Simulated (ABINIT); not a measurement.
# A GW chain in ABINIT: Ca2Sn (Fm-3m), part 2 of 2

How does a plane-wave GW calculation on Ca2Sn (Fm-3m) run from the first input to the gap?

ABINIT 10.8.3; PBEsol and many-body steps on it, plane waves. Known limits of the many-body steps: not at the basis limit; exchange with frozen shells missing; mesh may overstate the screening; no spin-orbit coupling; coarse k mesh.

So far. Step 2 (Ground state): The gap is indirect, with the least direct gap 0.06 eV higher. Step 3 (Empty states on the mesh, 2×2×2 mesh, 96 bands): On this mesh the gap is 0.631 eV.

## 4. Screening, 2×2×2 mesh, 88 bands, screening to 106.1 eV

The RPA dielectric matrix is built and inverted for each q.

This step: RPA screening on PBEsol, plane waves, norm-conserving pseudopotentials.

The input, run.abi:

```
acell 3*1.0 Angstrom
rprim 
  0.000000000000 3.780530860000 3.780530860000
  3.780530860000 0.000000000000 3.780530860000
  3.780530860000 3.780530860000 0.000000000000
ntypat 2
znucl 20 50
natom 3
typat 1 1 2
xred 
  0.750000000000 0.750000000000 0.750000000000
  0.250000000000 0.250000000000 0.250000000000
  0.000000000000 0.000000000000 0.000000000000
pp_dirpath "pseudos"
pseudos "Ca.upf, Sn.upf"
ecut 32
ngkpt 2 2 2
nshiftk 1
shiftk 0 0 0
kptopt 1
chksymbreak 0
istwfk *1
occopt 1
irdwfk 1
optdriver 3
nband 88
ecuteps 3.9
inclvkb 2
awtr 1
symchi 1
indata_prefix "in"
outdata_prefix "out"
tmpdata_prefix "tmp"
```

Command:

```sh
> OMP_NUM_THREADS=1 mpirun -n 4 abinit run.abi > log
```

Numbers of over 12 decimals in the logs are rounded to 6 here.

Output:

```text
.Version 10.8.3 of ABINIT. v10.8.2 released Aug 2026.

 Symmetries : space group Fm -3 m (#225); Bravais cF (face-center cubic)
[... echo of the input left out ...]
== DATASET  1 ==================================================================
-   mpi_nproc: 4, omp_nthreads: 1 (-1 if OMP is not activated)

--- !DatasetInfo
iteration_state: {dtset: 1, }
dimensions: {natom: 3, nkpt: 3, mband: 88, nsppol: 1, nspinor: 1, nspden: 1, mpw: 6346, }
cutoff_energies: {ecut:  32.0, pawecutdg:  -1.0, }
electrons: {nelect:   3.40000000E+01, charge:   0.00000000E+00, occopt:   1.00000000E+00, tsmear:   1.00000000E-02, }

 SCREENING: Calculation of the susceptibility and dielectric matrices

 Based on a program developped by R.W. Godby, V. Olevano, G. Onida, and L. Reining.
 Incorporated in ABINIT by V. Olevano, G.-M. Rignanese, and M. Torrent.
.Using double precision arithmetic ; gwpc =  8

[... cell and pseudopotentials left out ...]
--------------------------------------------------------------------------------

 ==== K-mesh for the wavefunctions ====
 Number of points in the irreducible wedge :     3
[... list of points left out ...]
 Together with 48 symmetry operations and time-reversal symmetry
 yields     8 points in the full Brillouin Zone.

 ==== Q-mesh for the screening function ====
 Number of points in the irreducible wedge :     3
[... list of points left out ...]
 Together with 48 symmetry operations and time-reversal symmetry
 yields     8 points in the full Brillouin Zone.

 setmesh: FFT mesh size selected  =    36x   36x   36
          total number of points  =        46656

 vcoul_init : cutoff-mode = AUXILIARY_FUNCTION
 q-points for optical limit:   1
     1)      0.000010    0.000020    0.000030

- screening: taking advantage of time-reversal symmetry
- Maximum band index for partially occupied states nbvw = 17
- Remaining bands to be divided among processors   nbcw = 71
- Number of bands treated by each node ~17

 Number of electrons calculated from density =   34.0000; Expected =   34.0000
 average of density, n =  0.046622
 r_s =    1.7236
 omega_plasma =   20.8282 [eV]

 calculating chi0 at frequencies [eV] :
  1    0.000000E+00    0.000000E+00
  2    0.000000E+00    2.082824E+01

--------------------------------------------------------------------------------
  q-point number  1        q = ( 0.000000, 0.000000, 0.000000) [r.l.u.]
--------------------------------------------------------------------------------
[... chi0 elements left out ...]
 For q-point:  0.000010 0.000020 0.000030
  dielectric constant =  46.8096
  dielectric constant without local fields =  60.3940

  Average fulfillment of the sum rule on Im[epsilon] for q-point    1 :     53.39  [%]
[... wings left out ...]
  q-point number  2        q = ( 0.500000, 0.000000, 0.000000) [r.l.u.]
--------------------------------------------------------------------------------
[... chi0 elements left out ...]
  Average fulfillment of the sum rule on Im[epsilon] for q-point    2 :     59.91  [%]

 [... 1 further q-points ...]
```

Run time: 6.9 s. Hardware: 4 MPI ranks of Arm Neoverse V2, shared host; peak memory 0.79 GiB.

This step gave:

```
ε∞ with local fields, on this mesh, along the program's q direction : 46.81
the same without local fields                                       : 60.39
plasma frequency                                                    : 20.83 eV
plane waves in the screening matrix                                 : 283
```

Local fields lower ε∞ by 22 %. On a Γ-centred mesh this coarse the value itself is usually too large, while a short band sum pulls it down.

## 5. Self-energy, 2×2×2 mesh, 88 bands, screening to 106.1 eV

The self-energy is evaluated for the states that the input lists, and the levels follow from it, in one-shot runs by the linearised quasiparticle equation.

This step: G0W0 on PBEsol, plane waves, norm-conserving pseudopotentials.

Changes to run.abi since step 4:

```diff
@@ -24,8 +24,19 @@
 irdwfk 1
-optdriver 3
+optdriver 4
 nband 88
+gwcalctyp 0
+ecutsigx 32
+symsigma 1
+nkptgw 3
+kptgw 
+  0.5000000000 0.0000000000 0.0000000000
+  0.5000000000 0.5000000000 0.0000000000
+  0.0000000000 0.0000000000 0.0000000000
+bdgw 
+  16 19
+  16 19
+  15 20
 ecuteps 3.9
-inclvkb 2
-awtr 1
-symchi 1
+irdscr 1
+ppmodel 1
 indata_prefix "in"
```

Output:

```text
.Version 10.8.3 of ABINIT. v10.8.2 released Aug 2026.

 Symmetries : space group Fm -3 m (#225); Bravais cF (face-center cubic)
[... echo of the input left out ...]
== DATASET  1 ==================================================================
-   mpi_nproc: 4, omp_nthreads: 1 (-1 if OMP is not activated)

--- !DatasetInfo
iteration_state: {dtset: 1, }
dimensions: {natom: 3, nkpt: 3, mband: 88, nsppol: 1, nspinor: 1, nspden: 1, mpw: 6346, }
cutoff_energies: {ecut:  32.0, pawecutdg:  -1.0, }
electrons: {nelect:   3.40000000E+01, charge:   0.00000000E+00, occopt:   1.00000000E+00, tsmear:   1.00000000E-02, }

 SIGMA: Calculation of the GW corrections

 Based on a program developped by R.W. Godby, V. Olevano, G. Onida, and L. Reining.
 Incorporated in ABINIT by V. Olevano, G.-M. Rignanese, and M. Torrent.
.Using double precision arithmetic ; gwpc =  8

[... cell and pseudopotentials left out ...]
--------------------------------------------------------------------------------

 ==== K-mesh for the wavefunctions ====
 Number of points in the irreducible wedge :     3
[... list of points left out ...]
 Together with 48 symmetry operations and time-reversal symmetry
 yields     8 points in the full Brillouin Zone.

 ==== Q-mesh for screening function ====
 Number of points in the irreducible wedge :     3
[... list of points left out ...]
 Together with 48 symmetry operations and time-reversal symmetry
 yields     8 points in the full Brillouin Zone.

 vcoul_init : cutoff-mode = AUXILIARY_FUNCTION
 q-points for optical limit:   1
     1)      0.000010    0.000020    0.000030
 setmesh: FFT mesh size selected  =    54x   54x   54
          total number of points  =       157464

 Number of electrons calculated from density =   34.0000; Expected =   34.0000
 average of density, n =  0.046622
 r_s =    1.7236
 omega_plasma =   20.8282 [eV]

 === KS Band Gaps ===
  >>>> For spin  1
   Minimum direct gap =   0.6951 [eV], located at k-point      :   0.5000  0.5000  0.0000
   Fundamental gap    =   0.6314 [eV], Top of valence bands at :   0.5000  0.0000  0.0000
                                       Bottom of conduction at :   0.5000  0.5000  0.0000
 SIGMA fundamental parameters:
 PLASMON POLE MODEL  1
 number of plane-waves for SigmaX                 6231
 number of plane-waves for SigmaC and W            283
 number of plane-waves for wavefunctions          6231
 number of bands                                    88
 number of independent spin polarizations            1
 number of spinorial components                      1
 number of k-points in IBZ                           3
 number of q-points in IBZ                           3
 number of symmetry operations                      48
 number of k-points in BZ                            8
 number of q-points in BZ                            8
 number of frequencies for dSigma/dE                 9
 frequency step for dSigma/dE [eV]                0.25
 number of omega for Sigma on real axis              0
 max omega for Sigma on real axis  [eV]           0.00
 zcut for avoiding poles [eV]                     0.10

 EPSILON^-1 parameters (SCR file):
 dimension of the eps^-1 matrix on file            283
 dimension of the eps^-1 matrix used               283
 number of plane-waves for wavefunctions          6231
 number of bands                                    88
 number of q-points in IBZ                           3
 number of frequencies                               2
 number of real frequencies                          1
 number of imag frequencies                          1

 matrix elements of self-energy operator (all in [eV])

 Perturbative Calculation

--- !SelfEnergy_ee
iteration_state: {dtset: 1, }
kpoint     : [   0.500,    0.000,    0.000, ]
spin       : 1
KS_gap     :    2.299
QP_gap     :    3.305
Delta_QP_KS:    1.005
data: !SigmaeeData |
     Band     E0 <VxcDFT>   SigX SigC(E0)      Z dSigC/dE  Sig(E)    E-E0       E
       16   3.441 -10.359 -11.638   1.171   0.772  -0.295 -10.442  -0.083   3.358
       17   3.441 -10.359 -11.638   1.171   0.772  -0.295 -10.442  -0.083   3.358
       18   5.741 -10.260  -4.940  -4.103   0.758  -0.320  -9.337   0.922   6.663
       19   5.741 -10.260  -4.940  -4.103   0.758  -0.320  -9.337   0.922   6.663

--- !SelfEnergy_ee
iteration_state: {dtset: 1, }
kpoint     : [   0.500,    0.500,    0.000, ]
spin       : 1
KS_gap     :    0.695
QP_gap     :    1.423
Delta_QP_KS:    0.728
data: !SigmaeeData |
     Band     E0 <VxcDFT>   SigX SigC(E0)      Z dSigC/dE  Sig(E)    E-E0       E
       16   3.378  -9.815 -11.513   1.313   0.774  -0.292 -10.113  -0.298   3.080
       17   3.378  -9.815 -11.513   1.313   0.774  -0.292 -10.113  -0.298   3.080
       18   4.073  -7.706  -3.683  -3.473   0.781  -0.280  -7.276   0.430   4.503
       19   4.956  -9.990  -4.968  -3.921   0.768  -0.302  -9.144   0.846   5.802

--- !SelfEnergy_ee
iteration_state: {dtset: 1, }
kpoint     : [   0.000,    0.000,    0.000, ]
spin       : 1
KS_gap     :    1.830
QP_gap     :    2.155
Delta_QP_KS:    0.325
data: !SigmaeeData |
     Band     E0 <VxcDFT>   SigX SigC(E0)      Z dSigC/dE  Sig(E)    E-E0       E
       15   3.235 -10.307 -11.359   1.070   0.771  -0.296 -10.293   0.014   3.249
       16   3.235 -10.307 -11.359   1.070   0.771  -0.296 -10.293   0.014   3.249
       17   3.235 -10.307 -11.359   1.070   0.771  -0.296 -10.293   0.014   3.249
       18   5.065  -8.503  -4.506  -3.566   0.783  -0.277  -8.165   0.338   5.403
       19   5.329 -11.390  -5.593  -4.193   0.759  -0.317 -10.172   1.218   6.547
       20   5.329 -11.390  -5.593  -4.193   0.759  -0.317 -10.172   1.218   6.547

 New Fermi energy :        1.444440E-01 Ha ,    3.930522E+00 eV

 === QP Band Gaps ===
  >>>> For spin  1
   Minimum direct gap =   1.4230 [eV], located at k-point      :   0.5000  0.5000  0.0000
   Fundamental gap    =   1.1444 [eV], Top of valence bands at :   0.5000  0.0000  0.0000
                                       Bottom of conduction at :   0.5000  0.5000  0.0000

== END DATASET(S) ==============================================================
================================================================================

 -outvars: echo values of variables after computation  --------
           etotal      0.0000000000E+00
            nband          88
             nkpt           3
          spgroup         225
 [... the other variables as echoed above ...]

 Calculation completed.
```

Wall time 6.8 s (4 MPI ranks); peak memory 0.84 GiB; 27 s of CPU time.

This step gave:

| Item | Value |
| --- | --- |
| G0W0 gap on the points computed | 1.145 eV |
| starting gap on the mesh | 0.6313 eV |
| k of the valence top | 0.5, 0, 0 |
| k of the conduction bottom | 0.5, 0.5, 0 |
| Z at the valence top | 0.772 |
| Z at the conduction bottom | 0.781 |
| least direct G0W0 gap on the computed points | 1.423 eV |

The gap on the mesh goes from 0.63 eV to 1.15 eV, a correction of +0.51 eV.

Limits: finite bands, cutoff and mesh; exchange with frozen shells missing; no spin-orbit coupling; coarse k mesh. v1 is the top filled band, c1 the lowest empty one. The levels before and after the correction (eV, zero at the valence-band top of each column):

```csv
,conduction bottom,valence top
Kohn-Sham,0.63,0.00
G0W0,1.15,0.00
```

```csv
,level,energy (eV)
Kohn-Sham,(0.5 0 0) v2-v1,0.000
Kohn-Sham,(0.5 0 0) c1-c2,2.299
Kohn-Sham,(0.5 0.5 0) v2-v1,-0.064
Kohn-Sham,(0.5 0.5 0) c1,0.631
Kohn-Sham,(0.5 0.5 0) c2,1.515
G0W0,(0.5 0 0) v2-v1,0.000
G0W0,(0.5 0 0) c1-c2,3.305
G0W0,(0.5 0.5 0) v2-v1,-0.278
G0W0,(0.5 0.5 0) c1,1.145
G0W0,(0.5 0.5 0) c2,2.444
```

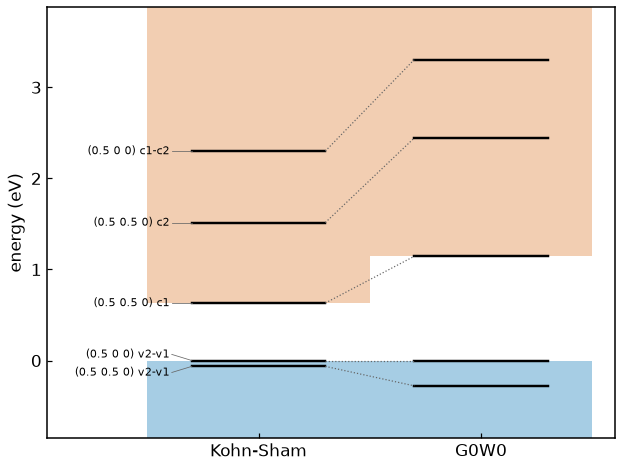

Levels before and after the correction. Shaded: valence and conduction bands.

## 6. Where the time went

Times are wall times on 4 MPI ranks of Arm Neoverse V2, shared host, good to a factor of about two.

```csv
step,time,share,memory (GiB)
ground state,29 s,48 %,0.41
empty states on the mesh,18 s,29 %,0.33
screening,6.9 s,11 %,0.79
self-energy,6.8 s,11 %,0.84
```

## 7. Outcome

| Property | Result |
| --- | --- |
| PBEsol gap | 0.63 eV, indirect |
| G0W0 gap on the mesh | 1.15 eV |
| GW settings | 2×2×2 mesh, 88 bands, screening to 106.1 eV, Godby-Needs plasmon pole |
| known limits | not at the basis limit; exchange with frozen shells missing; mesh may overstate the screening; no spin-orbit coupling; coarse k mesh |

What this shows: G0W0 moves the gap on the mesh from 0.63 eV to 1.15 eV (+0.51 eV), with Z of 0.77 and 0.78 at the edges. Local fields lower the RPA ε∞ on this mesh from 60.39 to 46.81; a Γ-centred mesh this coarse tends to raise both, most where the direct gap is narrow, while a short band sum lowers them. The dearest step here is «ground state». Bands and cutoff are finite, so the gap is not at the basis limit. The miss can reach some tenths of an eV and take either sign; the mesh is an error of its own. The 2×2×2 mesh is coarse for this cell, which bears on the long-range parts of exchange and screening. The norm-conserving file of at least one element keeps a d shell over frozen s and p shells of the same row. Exchange with those shells is missing from the self-energy, an error of 0.3 to 0.9 eV in cases checked, whose sign depends on which edge lies on those atoms. The RPA ε∞ on this mesh reaches over 25; with a narrow direct gap a coarse mesh can overstate it, and the correction is then too small. The many-body steps are scalar-relativistic: spin-orbit coupling is not in them.

[Paths, hosts, dates, memory and timing lines, banners, echoed tables and standing remarks are left out of the program output.]

[Logs are printed without paths, hosts, clocks, repeated set-up lines and the standing remarks that a program may print on its own settings, such as how far it seeks lower states.]

[Runs of the session that timed out or met a known fault of the program may be left out.]

[Hosts, paths, dates, database ids (printed as entryN), source tags and the programs' standing remarks are cut or masked in the printed files.]

[G0W0 gaps are taken among the corrected bands and points alone; a level outside them can change the order at an edge.]

[Where the unnamed code stands beside ABINIT at settings called matched, ABINIT's density can come from a denser mesh and the files from another edition; pairs whose starting gaps differed by over 0.03 eV were left out, so agreement reads better than it is.]
